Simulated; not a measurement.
**Single-point calculation of WS₂**

- system: WS₂ (P1, 3 atoms in the cell)
- method: DFT r2SCAN, scalar-relativistic, plane waves, PAW, no spin polarisation

The structure derives from an entry of the Crystallography Open Database. It belongs to a series of runs on one base structure; here: all atoms moved at random, sigma 0.15 A a component. Figures and captions count atoms from 1; the log counts them from 0 in places.

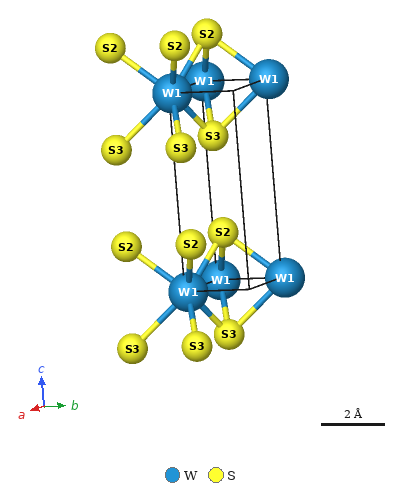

**Figure 1.** The input geometry (ball-and-stick view of the cell of the calculation, set on other vectors, seen slightly off an axis; bonded neighbours outside the cell are drawn too; atoms are numbered from 1 in the order of the input). Near neighbours in the crystal (not all of them lie inside the picture): W has 6 S at 2.23 to 2.63 Å; S has 3 W at 2.23 to 2.63 Å.

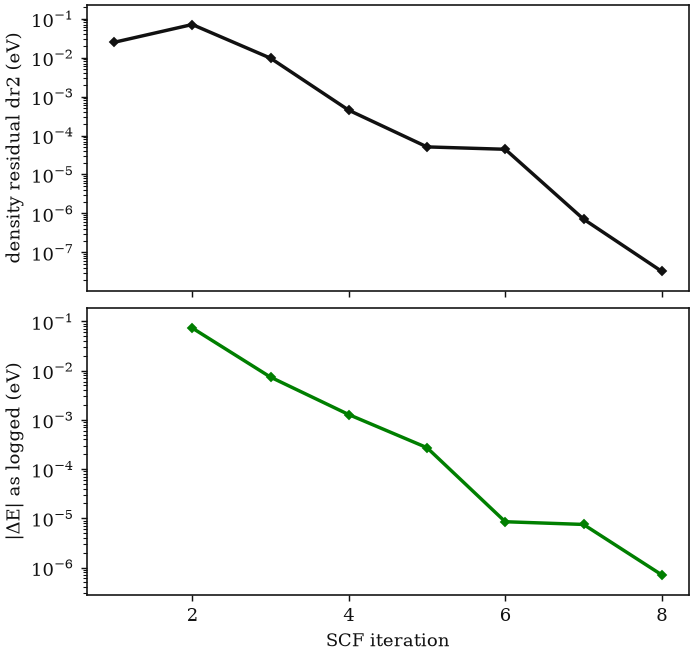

**Figure 2.** Convergence of the self-consistent field: density residual dr2 and size of the energy change against the SCF iteration. The residual comes down, with one marked jump up, by a factor of about 3, at step 2.

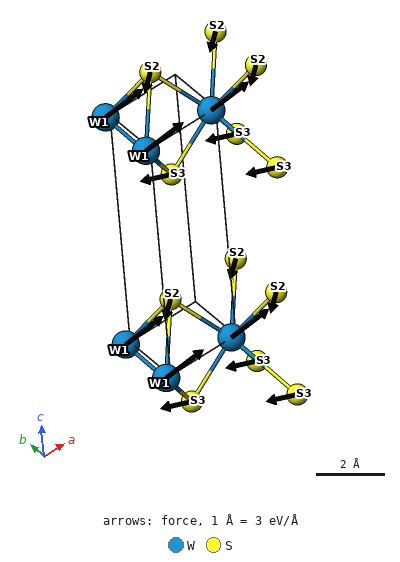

**Figure 3.** Forces on the atoms as black arrows (ball-and-stick view of the cell of the calculation, set on other vectors, seen slightly off an axis; bonded neighbours outside the cell are drawn too; atoms are numbered from 1 in the order of the input). The largest act on W1 (4.30 eV/Å); S3 (2.96 eV/Å); S2 (2.00 eV/Å). The geometry is not a stationary point of this energy.

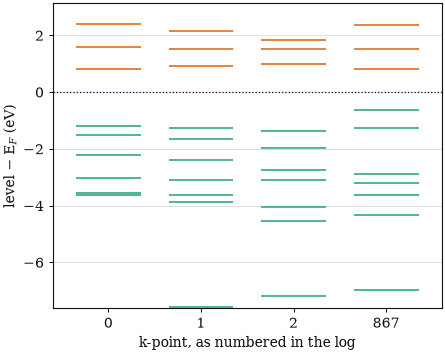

**Figure 4.** Kohn–Sham levels near the Fermi level (dotted) at the few k-points that the log prints; levels within 0.02 eV of each other stand side by side. Among these points the highest filled and lowest empty levels are 1.42 eV apart; the gap on the full mesh, 1.24 eV, has an edge at a point that isn't printed.

These pictures come from the run below.

### Input
```yaml
crystal:
  lattice:
    - [1.5911317528, 0.9186403458, 6.5478539191]
    - [-1.5911317528, 0.9186403458, 6.5478539191]
    - [0.0, -1.8372806916, 6.5478539191]
  atoms:
    - { symbol: W, position: [0.9700810093, 1.0521124998, 0.97288356] }
    - { symbol: S, position: [0.7817329713, 0.7496415304, 0.7186689349] }
    - { symbol: S, position: [0.5794860193, 0.5295459698, 0.6397475051] }
basis:
  ecutwfc: 500
kpoints:
  mp_grid: { grid: [12, 12, 12] }
hamiltonian:
  xc: r2scan
scf:
  occupations: { method: gaussian, width: 0.05 }
output:
  forces: true
  stress: true
  eigenvalues: true
```

Command:
```bash
dft run input.yaml --threads 1 --pin off --max-ram 2560MiB --backend cpu --events-out ev --progress --plain --runs-dir out
```

### Log
```
basis.fft_grid_basis auto: the FFT boxes are laid along the combinations [[1, 0, -1], [0, 1, -1], [0, 0, 1]] of the cell's own vectors, 3.182, 3.182 and 6.801 Å long. The dense box has 24×24×50 points. Along the cell's own vectors, as sized, it would have 50×50×50, 4.34 times as many. basis.fft_grid_basis: typed keeps the cell's own vectors: state it where this run's energies or levels are differenced outside the engine with another run's, or held beside a run that keeps those vectors.
Engine: dft, x86_64-unknown-linux-gnu
Pseudopotentials: kind: paw
Pseudopotential: W, paw, valence charge 14, recommended cutoff 500 eV (meta_gga), W.paw
Pseudopotential: S, paw, valence charge 6, recommended cutoff 500 eV (meta_gga), S.paw
Functional definition: r2SCAN
  parameter k0 = 0.174
  parameter k1 = 0.065
  parameter a1 = 4.9479
  exchange = r2scan_x(k0 = k0, k1 = k1, a1 = a1)
  correlation = r2scan_c
Crystal: 3 atoms, lattice volume = 57.425 Å³
Basis set: ecut = 500 eV, 1433 PW (Γ), FFT grids on a1−a3, a2−a3, a3, exchange–correlation on 96×96×200 points (64 copies of the dense FFT grid, shifted against one another)
Bands: 17, of which v1, the nominal top of the filled ones, is band 13 counted from 1 (12 counted from 0)
Symmetry: 1 space group operations
Space group: P1 (ITA 1), of the structure as read, at distance tolerance 3.9e-5 Å
k-points: 868 of 1728 (time reversal used)
Non-local potential: W, projectors of the file, l = 0: 3, l = 1: 2, l = 2: 2, l = 3: 1
Non-local potential: S, projectors of the file, l = 0: 2, l = 1: 2, l = 2: 2
PAW form: soft (Blöchl's): semilocal exchange-correlation on the pseudo side does not see the compensation charge
PAW frozen core: W, regenerated for the run's functional (the file was generated under x = pbe(κ = 0.804, μ = 0.2195149727645171), c = pbe(β = 0.06672455060314922))
PAW frozen core: S, regenerated for the run's functional (the file was generated under x = pbe(κ = 0.804, μ = 0.2195149727645171), c = pbe(β = 0.06672455060314922))
PAW one-centre angular grid: W, 590 points (default); XC on 160 Gauss nodes
PAW one-centre angular grid: S, 302 points (default); XC on 160 Gauss nodes
Initial density: superposition of atomic densities (neutral atoms: chi_scale 0, normalization atom), corrected by the library's trained network
Initial wavefunctions: pseudopotential atomic-orbital guess
Functional: x = r2scan, c = r2scan; τ floored in thin density (d = 2e-4 eV/Å³)
SCF iter   1: F=—  HF=-12210.864003 eV  |F-HF|=—  |Δ(HF+E_count)|=         —  Δρ=7.91e-3  dr2=2.47e-2  dr2_τ=7.55e-2  ethr=1.77e-3  ⟨swp⟩=6.0  Hψ=86805  notcnv=0
preconditioner: auto → none  [insulator: Δε(μ)=1.224 eV  Ē_g=8.800 eV  σ=0.050 eV  W_gap=1.00  n_scr=16 (ndim 8)  ℏωp=20.8 eV  f_vac=0.028  D(μ)=0.00/eV (n_scr^D=0)  ε∞_Penn≈6.6]
SCF iter   2: F=—  HF=-12210.937367 eV  |F-HF|=—  |Δ(HF+E_count)|=   7.34e-2  Δρ=7.01e-3  dr2=7.08e-2  dr2_τ=3.57e-3  ethr=9.51e-5  ⟨swp⟩=2.6  Hψ=33529  notcnv=0
SCF iter   3: F=—  HF=-12210.929985 eV  |F-HF|=—  |Δ(HF+E_count)|=   7.38e-3  Δρ=3.76e-3  dr2=9.69e-3  dr2_τ=7.03e-4  ethr=9.51e-5  ⟨swp⟩=2.6  Hψ=24858  notcnv=0
SCF iter   4: F=—  HF=-12210.931262 eV  |F-HF|=—  |Δ(HF+E_count)|=   1.28e-3  Δρ=1.17e-3  dr2=4.47e-4  dr2_τ=4.51e-5  ethr=3.73e-5  ⟨swp⟩=2.3  Hψ=20518  notcnv=0
SCF iter   5: F=—  HF=-12210.931533 eV  |F-HF|=—  |Δ(HF+E_count)|=   2.72e-4  Δρ=2.54e-4  dr2=5.11e-5  dr2_τ=2.33e-6  ethr=1.72e-6  ⟨swp⟩=2.4  Hψ=23599  notcnv=0
SCF iter   6: F=—  HF=-12210.931542 eV  |F-HF|=—  |Δ(HF+E_count)|=   8.51e-6  Δρ=1.48e-4  dr2=4.44e-5  dr2_τ=1.45e-6  ethr=1.97e-7  ⟨swp⟩=2.2  Hψ=22743  notcnv=0
SCF iter   7: F=—  HF=-12210.931534 eV  |F-HF|=—  |Δ(HF+E_count)|=   7.50e-6  Δρ=4.92e-5  dr2=7.16e-7  dr2_τ=4.90e-8  ethr=1.71e-7  ⟨swp⟩=2.3  Hψ=19473  notcnv=0
SCF iter   8: F=-12210.931535 eV  HF=-12210.931535 eV  |F-HF|=3.23e-8  |Δ(HF+E_count)|=   7.09e-7  Δρ=1.16e-5  dr2=3.26e-8  dr2_τ=3.79e-9  ethr=3.85e-10  ⟨swp⟩=4.8  Hψ=79915  notcnv=0
SCF 1 converged in 8 iterations: F = -12210.931535 eV  dr2 = 3.26e-8
  greatest PAW one-centre occupation: 0.999 electrons in one spin orbital (limit 2), on the W atom at site 0 (counted from 0), in its partial waves of l = 0
SCF converged after 8 iterations
Free energy (F): -12210.931535 eV
Harris-Foulkes:  -12210.931535 eV  (|F-HF|=3.23e-8)
Internal energy: -12210.931535 eV  (E = F + TS)
E sigma→0 (E₀):  -12210.931535 eV
Fermi energy:    10.580685 eV
--- Per-component energies (eV) ---
  E_band       = -235.468899
  E_kinetic    = 663.181873
  E_local      = -1917.245525  (includes V_loc(G=0)·N_el)
  E_nonlocal   = 57.985729
  E_hartree    = 764.847282
  E_xc         = -431.821077
  E_vxc        = -447.866561  (∫ρ·V_xc dr)
  E_paw        = -9812.044571  (= ΣΔE_a)
  E_vpaw       = -143.429658  (= ΣTr[D̂ρ^β])
  E_aug_tail   = -0.000045  (compensation charges beyond the density's cutoff)
  E_vtau       = 22.210769  (kinetic-family band-sum trace: ∫τ·v_τ [+ j·A + Jᵃ·Aᵃ] dr)
  E_ewald      = -1535.027718
  E_core_change = -0.807482  (= ΣΔE_core)
  E_smearing   = -0.000000  (= −TS)
  E_closure    = -0.000000  (closes the sum)
  Σ components = -12210.931535   (vs F -12210.931535, Δ=0.00e0)
--- Forces (eV/Å), atoms counted from 1 ---
  atom   1  W      3.55993415    -1.79529504     1.60424141
  atom   2  S     -1.23134693    -0.03489681    -1.58014438
  atom   3  S     -2.32853079     1.83017195    -0.02412907
  max |Σ_I F_I| component: 5.64e-5 eV/Å
--- Stress (GPa, compression-positive) ---
       -0.359078      -1.974485       4.749974
       -1.974485      -3.283830      -8.203133
        4.749975      -8.203134      -6.767328
  P = ⅓ Tr σ = -3.4701 GPa (-34.701 kbar)
--- Band table (eV; the first three rows and the last of 868) ---
  k-point 0: bands = ["-66.2352", "-29.8954", "-29.6831", "-29.6589", "-5.5581", "-3.9048", "2.8536", "6.9468", "7.0402", "7.5651", "8.3567", "9.0610", "9.3854", "11.3859", "12.1542", "12.9960", "13.7601"]
  k-point 1: bands = ["-66.2340", "-29.8915", "-29.6979", "-29.6724", "-5.4450", "-3.8566", "2.9987", "6.7055", "6.9470", "7.4910", "8.2015", "8.9455", "9.3186", "11.5043", "12.1003", "12.7396", "13.8227"]
  k-point 2: bands = ["-66.2307", "-29.8810", "-29.7548", "-29.6921", "-5.1224", "-3.7185", "3.3949", "6.0242", "6.5448", "7.4689", "7.8495", "8.6198", "9.2135", "11.5889", "12.0950", "12.4208", "14.0454"]
  k-point 867: bands = ["-66.2352", "-29.8954", "-29.6832", "-29.6589", "-5.4049", "-4.1757", "3.6024", "6.2422", "6.9597", "7.3656", "7.7110", "9.3269", "9.9611", "11.4079", "12.1174", "12.9390", "13.8207"]
```

### Key numbers

```tsv
quantity	value
outcome	converged
space group (tolerance 0.01 Å)	P1 (1)
electrons treated	26
free energy	−12210.9315 eV
Fermi energy	10.581 eV
gap on the k-point mesh	1.24 eV
pressure	−3.47 GPa
largest force (length of the vector)	4.298 eV/Å
hardware	1 thread of Intel Xeon (Sapphire Rapids), 32 GiB of memory available, shared host
wall time	1.8 min
peak memory	1.4 GiB
```

### Notes

Spin–orbit coupling is left out, which matters for W.
